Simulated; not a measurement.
## Charge state +1 of F_O in SiO2 (P3_121)

One charge state (+1) of a substitutional impurity in SiO2 (P3_121), run in a cell of 72 host atoms with 1 O taken out and 1 F put in.

Method: plane-wave PAW DFT, r2SCAN, HSE06 and PBE0 form with 0.4 exact exchange; relaxation and single points of a defect supercell at fixed charge in a uniform background.

**1. The starting structure**

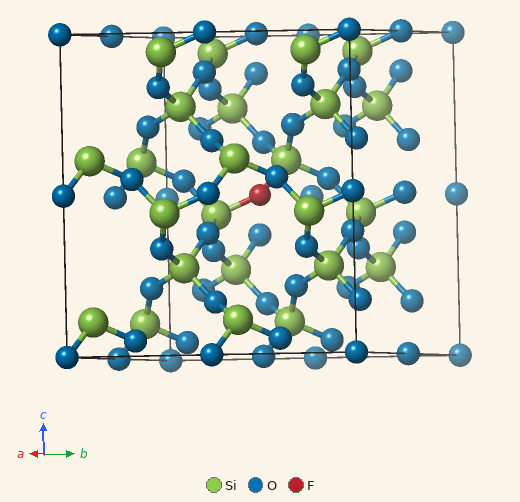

The cell as given, slightly off an axis (silicon green, oxygen blue, fluorine red). Bonds to atoms that aren't drawn are left out. Some periodic images of atoms are drawn too.

The cell holds 72 atoms: 24 Si, 47 O and 1 F. Its edges and angles: a = 9.842 Å, b = 9.842 Å, c = 10.833 Å, α = 90.0°, β = 90.0°, γ = 120.0°. It derives from SiO2 (space group P3_121). Nearest the centre at fractional (0.293, 0.428, 0.559): F14 at 0.00 Å, Si10 at 1.61 Å, Si30 at 1.62 Å, O16 at 2.62 Å, O34 at 2.62 Å, O9 at 2.62 Å, O35 at 2.64 Å, O4 at 2.65 Å. The cell carries charge +1.

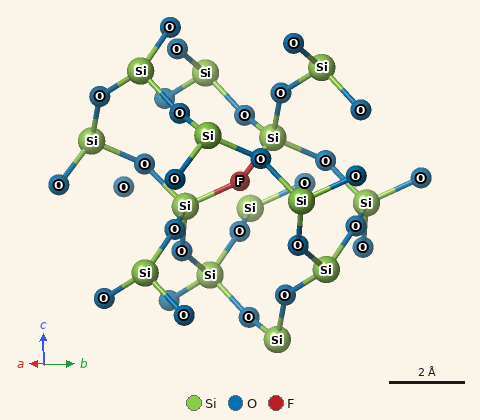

The atoms within 5 Å of the centre. Bonds to atoms that aren't drawn are left out.

Structure file:

```xyz
72
Lattice="9.8422 0.0000 0.0000 -4.9211 8.5236 0.0000 0.0000 0.0000 10.8331" Properties=species:S:1:pos:R:3 pbc="T T T"
Si    1.3066    2.2631    0.0000
Si   -1.1539    1.9987    3.6110
Si    2.3079    0.0000    1.8055
O     0.3072    1.7610    4.2497
O     0.7818    3.6474    0.6387
O    -1.0891    3.1152    2.4442
O     1.3715    1.1466    1.1668
O     3.2424    0.6144    2.9723
O     2.7678    2.5008    4.7778
Si    1.3066    2.2631    5.4165
Si   -1.1539    1.9987    9.0276
Si    2.3079    0.0000    7.2220
O     0.3072    1.7610    9.6663
F     0.7818    3.6474    6.0552
O    -1.0891    3.1152    7.8608
O     1.3715    1.1466    6.5833
O     3.2424    0.6144    8.3889
O     2.7678    2.5008   10.1944
Si   -1.1539    6.5249    0.0000
Si   -3.6145    6.2605    3.6110
Si   -0.1527    4.2618    1.8055
O    -2.1533    6.0228    4.2497
O    -1.6787    7.9092    0.6387
O    -3.5496    7.3770    2.4442
O    -1.0891    5.4084    1.1668
O     0.7818    4.8762    2.9723
O     0.3072    6.7626    4.7778
Si   -1.1539    6.5249    5.4165
Si   -3.6145    6.2605    9.0276
Si   -0.1527    4.2618    7.2220
O    -2.1533    6.0228    9.6663
O    -1.6787    7.9092    6.0552
O    -3.5496    7.3770    7.8608
O    -1.0891    5.4084    6.5833
O     0.7818    4.8762    8.3889
O     0.3072    6.7626   10.1944
Si    6.2277    2.2631    0.0000
Si    3.7672    1.9987    3.6110
Si    7.2290    0.0000    1.8055
O     5.2283    1.7610    4.2497
O     5.7029    3.6474    0.6387
O     3.8320    3.1152    2.4442
O     6.2926    1.1466    1.1668
O     8.1635    0.6144    2.9723
O     7.6889    2.5008    4.7778
Si    6.2277    2.2631    5.4165
Si    3.7672    1.9987    9.0276
Si    7.2290    0.0000    7.2220
O     5.2283    1.7610    9.6663
O     5.7029    3.6474    6.0552
O     3.8320    3.1152    7.8608
O     6.2926    1.1466    6.5833
O     8.1635    0.6144    8.3889
O     7.6889    2.5008   10.1944
Si    3.7672    6.5249    0.0000
Si    1.3066    6.2605    3.6110
Si    4.7684    4.2618    1.8055
O     2.7678    6.0228    4.2497
O     3.2424    7.9092    0.6387
O     1.3715    7.3770    2.4442
O     3.8320    5.4084    1.1668
O     5.7029    4.8762    2.9723
O     5.2283    6.7626    4.7778
Si    3.7672    6.5249    5.4165
Si    1.3066    6.2605    9.0276
Si    4.7684    4.2618    7.2220
O     2.7678    6.0228    9.6663
O     3.2424    7.9092    6.0552
O     1.3715    7.3770    7.8608
O     3.8320    5.4084    6.5833
O     5.7029    4.8762    8.3889
O     5.2283    6.7626   10.1944
```

Known beforehand: the electronic dielectric constant, (2.49, 2.49, 2.52), and the static one, (4.64, 4.64, 4.86), computed on the host (DFPT, PBEsol, on the r2SCAN cell), and a cell off the functional's own equilibrium shifts the ionic part.

The cell's shortest repeat is 9.8 Å.

**2. Geometry, r2SCAN**

Each atom starts 0.05 Å or so off its site in a random direction. Forces are taken at one point at (¼, ¼, ¼). The cell holds 1 electron fewer than the neutral one, with a uniform background that keeps it neutral on the whole.

The input, qp1.relax/input.yaml:

```yaml
crystal:
  lattice:
    - [4.92110207, 0.0, 0.0]
    - [-2.46055103, 4.2617994, 0.0]
    - [0.0, 0.0, 5.41653476]
  atoms:
    - { symbol: Si, position: [0.531029, 0.531029, 0.0] }
    - { symbol: Si, position: [0.0, 0.468971, 0.666667] }
    - { symbol: Si, position: [0.468971, 0.0, 0.333333] }
    - { symbol: O, position: [0.269038, 0.413213, 0.784584] }
    - { symbol: O, position: [0.586787, 0.855825, 0.117918] }
    - { symbol: O, position: [0.144175, 0.730962, 0.451251] }
    - { symbol: O, position: [0.413213, 0.269038, 0.215416] }
    - { symbol: O, position: [0.730962, 0.144175, 0.548749] }
    - { symbol: O, position: [0.855825, 0.586787, 0.882082] }
  supercell: [2, 2, 2]
  defects: [{ substitution: { at: 13, symbol: F } }]
total_charge: 1
basis:
  ecutwfc: 500
  xc_grid: 2
hamiltonian:
  xc: r2scan
  pseudopotentials: { kind: paw, paw: { folder: soft_1 } }
kpoints:
  mp_grid: { grid: [1, 1, 1], shift: [0.25, 0.25, 0.25] }
scf:
  occupations: { method: fixed }
  max_iter: 100
output:
  forces: true
  charged_corrections:
    epsilon: [2.49, 2.49, 2.52]
    static_epsilon: [4.64, 4.64, 4.86]
    defect_position: [0.293394, 0.427912, 0.558959]
relax:
  f_tol: 0.02
  max_steps: 60
  random_displacement: { amplitude: 0.05, seed: 3009 }
checkpoint:
  write: "../qp1.relax.run"
  compress: false
  write_wavefunctions: true
  write_every: 100000
```

Run with:

```
$ dft run input.yaml --threads 8 --pin off --max-ram 18841MiB --backend cpu --events-out ev --progress --plain --runs-dir out
```

Numbers of over 12 decimals in the logs are rounded to 6 here.

What it wrote:

```text
[... repeated set-up lines and file paths are left out, and long positions are rounded to six places ...]
Engine: dft, aarch64-unknown-linux-gnu
Pseudopotentials: kind: paw
Pseudopotential: Si, paw, valence charge 4, recommended cutoff 500 eV (meta_gga), soft_1/Si.paw
Pseudopotential: O, paw, valence charge 6, recommended cutoff 500 eV (meta_gga), soft_1/O.paw
Pseudopotential: F, paw, valence charge 7, recommended cutoff 500 eV (meta_gga), soft_1/F.paw
Functional definition: r2SCAN
  parameter k0 = 0.174
  parameter k1 = 0.065
  parameter a1 = 4.9479
  exchange = r2scan_x(k0 = k0, k1 = k1, a1 = a1)
  correlation = r2scan_c
Crystal: 72 atoms, lattice volume = 908.797 Å³
Basis set: ecut = 500 eV, 23025 PW (Γ), exchange–correlation on 144×144×160 points (8 copies of the dense FFT grid, shifted against one another)
Bands: 264, of which v1, the nominal top of the filled ones, is band 192 counted from 1 (191 counted from 0)
Symmetry: 1 space group operations
k-points: 1
Non-local potential: Si, projectors of the file, l = 0: 2, l = 1: 2, l = 2: 1
Non-local potential: O, projectors of the file, l = 0: 2, l = 1: 2, l = 2: 1
Non-local potential: F, projectors of the file, l = 0: 2, l = 1: 2, l = 2: 1
PAW form: soft (Blöchl's): semilocal exchange-correlation on the pseudo side does not see the compensation charge
PAW frozen core: Si, regenerated for the run's functional (the file was generated under x = pbe(κ = 0.804, μ = 0.219515), c = pbe(β = 0.066725))
PAW frozen core: O, regenerated for the run's functional (the file was generated under x = pbe(κ = 0.804, μ = 0.219515), c = pbe(β = 0.066725))
PAW frozen core: F, regenerated for the run's functional (the file was generated under x = pbe(κ = 0.804, μ = 0.219515), c = pbe(β = 0.066725))
PAW one-centre angular grid: Si, 302 points (default); XC on 160 Gauss nodes
PAW one-centre angular grid: O, 302 points (default); XC on 160 Gauss nodes
PAW one-centre angular grid: F, 302 points (default); XC on 160 Gauss nodes
Initial density: superposition of atomic densities (chi_scale 0.1, normalization cell, long waves kept (reshape's long-wave potential 0.30 eV rms))
Initial wavefunctions: pseudopotential atomic-orbital guess
Functional: x = r2scan, c = r2scan; τ floored in thin density (d = 2e-4 eV/Å³)
SCF iter   1: F=—  HF=-43003.179062 eV  |F-HF|=—  |Δ(HF+E_count)|=         —  Δρ=1.39e-1  dr2=1.71e2  dr2_τ=1.73e1  ethr=3.10e-3  ⟨swp⟩=7.0  Hψ=870  notcnv=0  defer=69
preconditioner: auto → Resta (q_TF=auto, 2.363 Å⁻¹)  ε∞=2.5  [insulator: Δε(μ)=7.437 eV  Ē_g=19.413 eV  n_scr=212 (ndim 8)  ℏωp=24.1 eV  f_vac=0.004  ε∞_Penn≈2.5]
SCF iter   2: F=—  HF=-42960.274906 eV  |F-HF|=—  |Δ(HF+E_count)|=    4.29e1  Δρ=4.65e-2  dr2=1.17e1  dr2_τ=3.35e0  ethr=3.10e-3  ⟨swp⟩=5.0  Hψ=621  notcnv=0  defer=70
SCF iter   3: F=—  HF=-42962.390681 eV  |F-HF|=—  |Δ(HF+E_count)|=    2.12e0  Δρ=2.29e-2  dr2=3.13e0  dr2_τ=1.95e-1  ethr=3.04e-3  ⟨swp⟩=4.0  Hψ=475  notcnv=0  defer=69
SCF iter   4: F=—  HF=-42962.596984 eV  |F-HF|=—  |Δ(HF+E_count)|=   2.06e-1  Δρ=4.18e-3  dr2=9.71e-2  dr2_τ=1.17e-2  ethr=8.16e-4  ⟨swp⟩=6.0  Hψ=356  notcnv=0  defer=70
SCF iter   5: F=—  HF=-42962.592274 eV  |F-HF|=—  |Δ(HF+E_count)|=   4.71e-3  Δρ=1.40e-3  dr2=1.22e-2  dr2_τ=1.51e-3  ethr=2.53e-5  ⟨swp⟩=5.0  Hψ=615  notcnv=0  defer=70
SCF iter   6: F=—  HF=-42962.596753 eV  |F-HF|=—  |Δ(HF+E_count)|=   4.48e-3  Δρ=3.57e-4  dr2=9.34e-4  dr2_τ=1.09e-4  ethr=3.18e-6  ⟨swp⟩=4.0  Hψ=393  notcnv=0  defer=70
SCF iter   7: F=—  HF=-42962.597954 eV  |F-HF|=—  |Δ(HF+E_count)|=   1.20e-3  Δρ=1.45e-4  dr2=1.48e-4  dr2_τ=1.72e-5  ethr=2.43e-7  ⟨swp⟩=3.0  Hψ=392  notcnv=0  defer=70
SCF iter   8: F=-42962.597971 eV  HF=-42962.597965 eV  |F-HF|=5.62e-6  |Δ(HF+E_count)|=   1.19e-5  Δρ=2.96e-5  dr2=5.42e-6  dr2_τ=5.32e-7  ethr=2.60e-9  ⟨swp⟩=4.0  Hψ=1131  notcnv=0
SCF 1 converged in 8 iterations: F = -42962.597971 eV  dr2 = 5.42e-6
  greatest PAW one-centre occupation: 0.936 electrons in one spin orbital (limit 2), on the F atom at site 13 (counted from 0), in its partial waves of l = 0
relax step   1: F+E_penalty+E_count = -42962.59797106 eV  Δ(F+E_penalty+E_count) = +0.000e0 eV  max|allowed force component| = 7.235e0 eV/Å  Δτ_max = 0.0000 Å  (8 SCF iters, dr2 threshold 1.00e-5 eV, accepted)
[... the SCF cycles and remarks between the steps are left out from here to the last step ...]
relax step   2: F+E_penalty+E_count = -42965.35925508 eV  Δ(F+E_penalty+E_count) = -2.761e0 eV  max|allowed force component| = 4.566e0 eV/Å  Δτ_max = 0.0712 Å  (6 SCF iters, dr2 threshold 1.00e-4 eV, accepted)
relax step   3: F+E_penalty+E_count = -42967.39832687 eV  Δ(F+E_penalty+E_count) = -2.039e0 eV  max|allowed force component| = 2.601e-1 eV/Å  Δτ_max = 0.1662 Å  (6 SCF iters, dr2 threshold 1.00e-4 eV, accepted)
relax step   4: F+E_penalty+E_count = -42967.41624306 eV  Δ(F+E_penalty+E_count) = -1.792e-2 eV  max|allowed force component| = 1.417e-1 eV/Å  Δτ_max = 0.2000 Å  (7 SCF iters, dr2 threshold 4.23e-6 eV, accepted)
relax step   5: F+E_penalty+E_count = -42967.44457328 eV  Δ(F+E_penalty+E_count) = -2.833e-2 eV  max|allowed force component| = 6.656e-2 eV/Å  Δτ_max = 0.1042 Å  (8 SCF iters, dr2 threshold 1.26e-6 eV, accepted)
relax step   6: F+E_penalty+E_count = -42967.44606653 eV  Δ(F+E_penalty+E_count) = -1.493e-3 eV  max|allowed force component| = 2.612e-2 eV/Å  Δτ_max = 0.0201 Å  (6 SCF iters, dr2 threshold 9.77e-7 eV, accepted)
SCF iter   1: F=—  HF=-42967.444113 eV  |F-HF|=—  |Δ(HF+E_count)|=         —  Δρ=5.25e-4  dr2=1.65e-3  dr2_τ=1.97e-2  ethr=4.23e-6  ⟨swp⟩=5.0  Hψ=525  notcnv=0  defer=70
SCF iter   2: F=—  HF=-42967.445649 eV  |F-HF|=—  |Δ(HF+E_count)|=   1.54e-3  Δρ=3.03e-4  dr2=5.95e-4  dr2_τ=2.78e-5  ethr=4.29e-7  ⟨swp⟩=2.0  Hψ=466  notcnv=0  defer=70
SCF iter   3: F=—  HF=-42967.445562 eV  |F-HF|=—  |Δ(HF+E_count)|=   8.64e-5  Δρ=9.66e-5  dr2=4.80e-5  dr2_τ=9.52e-6  ethr=1.55e-7  ⟨swp⟩=2.0  Hψ=388  notcnv=0  defer=70
SCF iter   4: F=—  HF=-42967.446300 eV  |F-HF|=—  |Δ(HF+E_count)|=   7.38e-4  Δρ=3.78e-5  dr2=5.92e-6  dr2_τ=6.77e-7  ethr=1.25e-8  ⟨swp⟩=2.0  Hψ=388  notcnv=0  defer=68
SCF iter   5: F=—  HF=-42967.446303 eV  |F-HF|=—  |Δ(HF+E_count)|=   2.81e-6  Δρ=1.25e-5  dr2=9.59e-7  dr2_τ=1.34e-7  ethr=1.54e-9  ⟨swp⟩=2.0  Hψ=388  notcnv=0  defer=68
SCF iter   6: F=-42967.446303 eV  HF=-42967.446303 eV  |F-HF|=1.23e-8  |Δ(HF+E_count)|=   2.12e-9  Δρ=3.00e-6  dr2=5.57e-8  dr2_τ=3.96e-9  ethr=2.60e-11  ⟨swp⟩=3.0  Hψ=992  notcnv=0
SCF 7 converged in 6 iterations: F = -42967.446303 eV  dr2 = 5.57e-8
relax step   7: F+E_penalty+E_count = -42967.44630311 eV  Δ(F+E_penalty+E_count) = -2.366e-4 eV  max|allowed force component| = 7.237e-3 eV/Å  Δτ_max = 0.0070 Å  (6 SCF iters, accepted)
NSCF: frozen V_eff on 1 k-points
the band table was solved once a step of the walk had ended and its energy, with any forces and stress, was formed, with the checks that follow a solve (1436 applications of the Hamiltonian). They found nothing against the state; [...]
iter 1 solved again at ethr=1.45e-11 eV; its pass at ethr=3.10e-3 eV (dr2=5.58e-8 eV) is discarded
SCF iter   1: F=—  HF=-42967.446303 eV  |F-HF|=—  |Δ(HF+E_count)|=         —  Δρ=3.01e-6  dr2=5.58e-8  dr2_τ=3.97e-9  ethr=1.45e-11  ⟨swp⟩=1.0  Hψ=734  notcnv=0
SCF iter   2: F=-42967.446303 eV  HF=-42967.446303 eV  |F-HF|=5.17e-10  |Δ(HF+E_count)|=   1.00e-9  Δρ=1.40e-6  dr2=1.38e-8  dr2_τ=4.77e-10  ethr=1.45e-11  ⟨swp⟩=4.0  Hψ=679  notcnv=0
SCF 8 converged in 2 iterations: F = -42967.446303 eV  dr2 = 1.38e-8
NSCF: frozen V_eff on 1 k-points
the band table was solved once a step of the walk had ended and its energy, with any forces and stress, was formed, with the checks that follow a solve (933 applications of the Hamiltonian). They found nothing against the state; [...]
SCF converged after 2 iterations
Free energy (F): -42967.446303 eV
Harris-Foulkes:  -42967.446303 eV  (|F-HF|=5.17e-10)
Internal energy: -42967.446303 eV  (E = F + TS)
E sigma→0 (E₀):  -42967.446303 eV
Fermi energy:    2.043921 eV
--- Per-component energies (eV) ---
  E_band       = -1982.882695
  E_kinetic    = 9414.330188
  E_local      = -23694.680598  (includes V_loc(G=0)·N_el)
  E_nonlocal   = 3022.938029
  E_hartree    = 8701.795597
  E_xc         = -4716.950619
  E_vxc        = -6218.823899  (∫ρ·V_xc dr)
  E_paw        = -20445.908742  (= ΣΔE_a)
  E_vpaw       = -2300.387442  (= ΣTr[D̂ρ^β])
  E_aug_tail   = 0.013747  (compensation charges beyond the density's cutoff)
  E_vtau       = 390.135965  (kinetic-family band-sum trace: ∫τ·v_τ [+ j·A + Jᵃ·Aᵃ] dr)
  E_ewald      = -15245.616886
  E_core_change = -3.367019  (= ΣΔE_core)
  E_smearing   = -0.000000  (= −TS)
  E_closure    = -0.000000  (closes the sum)
  E_deformation_potential = 11.841002  (in the stress; not in F)
  Σ components = -42967.446303   (vs F -42967.446303, Δ=0.00e0)
--- Forces (eV/Å), atoms counted from 1 ---
  atom   1  Si    -0.00010559     0.00076842    -0.00020432
  atom   2  Si     0.00134698    -0.00109821    -0.00052147
  [... 1 atom left out ...]
  atom   4  O      0.00039565     0.00029211     0.00027230
  [... 4 atoms left out ...]
  atom   9  O     -0.00053575     0.00061043    -0.00039815
  atom  10  Si    -0.00348050     0.00279923     0.00085458
  [... 3 atoms left out ...]
  atom  14  F     -0.00116387    -0.00723576    -0.00074355
  atom  15  O     -0.00037156     0.00182007    -0.00062139
  atom  16  O     -0.00049903     0.00249244    -0.00086280
  [... 9 atoms left out ...]
  atom  26  O      0.00066945    -0.00005309    -0.00006683
  [... 3 atoms left out ...]
  atom  30  Si     0.00098931     0.00067833     0.00055374
  [... 3 atoms left out ...]
  atom  34  O     -0.00098384    -0.00098932     0.00041657
  atom  35  O     -0.00086500    -0.00209672    -0.00100209
  [... 37 atoms left out ...]
  max |Σ_I F_I| component: 8.95e-4 eV/Å
--- Charged-cell corrections in eV (Makov–Payne, q = +1.000 e, ε = [4.640, 4.640, 4.860]) ---
  F (periodic)     = -42967.446303  (uncorrected; the corrections below are reported, never added to it)
  E_corr1          = +0.447975  (monopole, q²α_M/2ε̄L, of the cell on which ε is isotropic)
  F Makov-Payne    = -42966.998329  (F + E_corr1; no measured alignment; for a localised charge, not one spread in a band: unchecked)
  no potential alignment in this run, which stands beside a crystal: run the host's input off dft write-host-input, and read the two finished runs by dft place-levels (neither reads a slab, a wire or a sheet, whose cell leaves a vacuum)
--- Band table (eV) ---
  k-point 0: bands = ["-24.6906", "-18.2899", "-18.1896", "-18.0129", [... 256 left out ...] "14.8613", "14.9449", "14.9858", "15.0323"]
--- Relaxed structure (7 steps of the walk, 7 accepted, 0 SCFs on fresh bases) ---
  F+E_penalty+E_count = -42967.44630311 eV   max|allowed force component| = 7.237e-3 eV/Å
  atoms:
    - { symbol: Si, position: [0.267040, 0.267053, 0.001301] }
    - { symbol: Si, position: [-0.004388, 0.238139, 0.331933] }
    [... 1 atom left out ...]
    - { symbol: O, position: [0.131633, 0.213576, 0.396067] }
    [... 4 atoms left out ...]
    - { symbol: O, position: [0.428145, 0.295421, 0.438180] }
    - { symbol: Si, position: [0.262374, 0.248748, 0.494928] }
    [... 3 atoms left out ...]
    - { symbol: F, position: [0.297330, 0.422149, 0.565165] }
    - { symbol: O, position: [0.073417, 0.358561, 0.722450] }
    - { symbol: O, position: [0.207934, 0.132920, 0.609169] }
    [... 9 atoms left out ...]
    - { symbol: O, position: [0.364230, 0.572312, 0.275944] }
    [... 3 atoms left out ...]
    - { symbol: Si, position: [0.230348, 0.505788, 0.677200] }
    [... 3 atoms left out ...]
    - { symbol: O, position: [0.207894, 0.627176, 0.597986] }
    - { symbol: O, position: [0.369456, 0.573557, 0.773698] }
    [... 37 atoms left out ...]
```

It took 82 s on 8 threads of Arm Neoverse V1, shared host; peak memory 2.2 GiB.

The steps of the relaxation:

```
step  energy less that of the first step (eV)  largest force component (eV/Å)
   1                                   0.0000                          7.2353
   2                                  -2.7613                          4.5665
   3                                  -4.8004                          0.2601
   4                                  -4.8183                          0.1417
   5                                  -4.8466                          0.0666
   6                                  -4.8481                          0.0261
   7                                  -4.8483                          0.0072
```

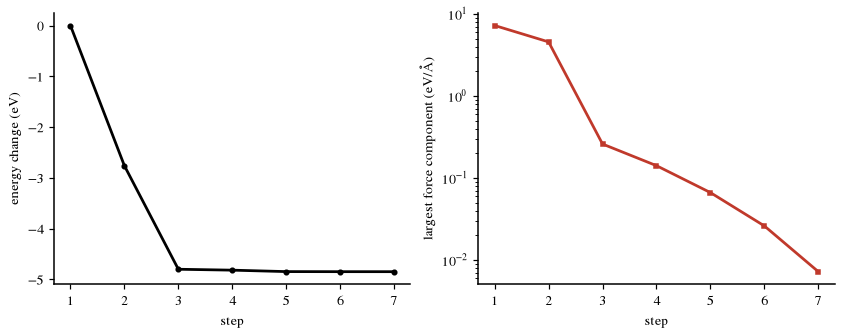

Energy and largest force along the relaxation.

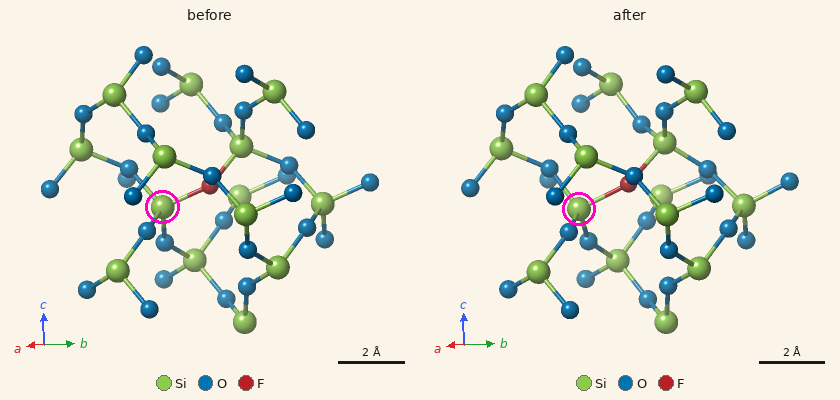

Before and after: the atoms that start within 5 Å of the centre. Si10, which moves most, is ringed if it is among them. Bonds to atoms that aren't drawn are left out.

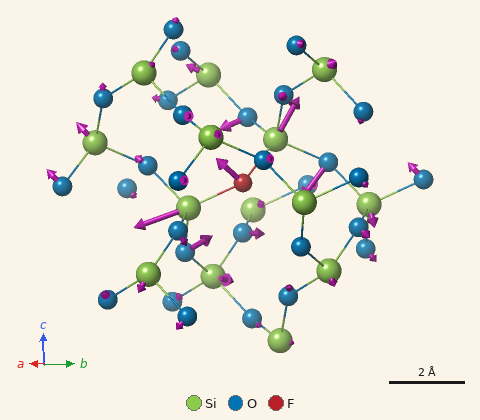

Displacements in the relaxation from the typed sites near the centre, exaggerated, the mean shift taken out; the longest in the cell stands for 0.16 Å. Bonds to atoms that aren't drawn are left out.

The atoms that moved most (Å, from the sites as typed, ahead of the random displacement, the mean shift of all atoms taken out):

```csv
atom,dx,dy,dz,length
Si10,0.051,-0.147,-0.052,0.164
Si30,-0.070,0.045,0.117,0.143
O34,0.048,-0.067,-0.103,0.132
F14,0.066,-0.053,0.070,0.110
O4,-0.064,0.055,0.043,0.095
O15,0.046,-0.063,-0.032,0.085
Si2,-0.062,0.027,-0.013,0.069
Si12,0.022,-0.035,0.046,0.062
```

The largest force component ends at 0.0072 eV/Å, within the tolerance of 0.02 eV/Å. The energy fell by 4.85 eV, counted from the randomly displaced start.

Neighbours of F14 at the end:

```
atom  distance (Å)
Si10         1.739
Si30         1.769
 O16         2.569
  O9         2.591
 O34         2.598
 O35         2.602
 O15         2.602
  O4         2.623
```

(Continued in part 2 of 2.)

[Logs are printed without paths, hosts, clocks, repeated set-up lines and the standing remarks that a program may print on its own settings, such as how far it seeks lower states.]

[Hosts, paths, dates, database ids (printed as entryN), source tags and the programs' standing remarks are cut or masked in the printed files.]

[A defect's name tells the site on which it was built; relaxed atoms can leave that site.]

[For some hosts the program warned that the k-mesh of the response run may be too coarse for force constants and the static dielectric constant; such warnings are not shown here.]
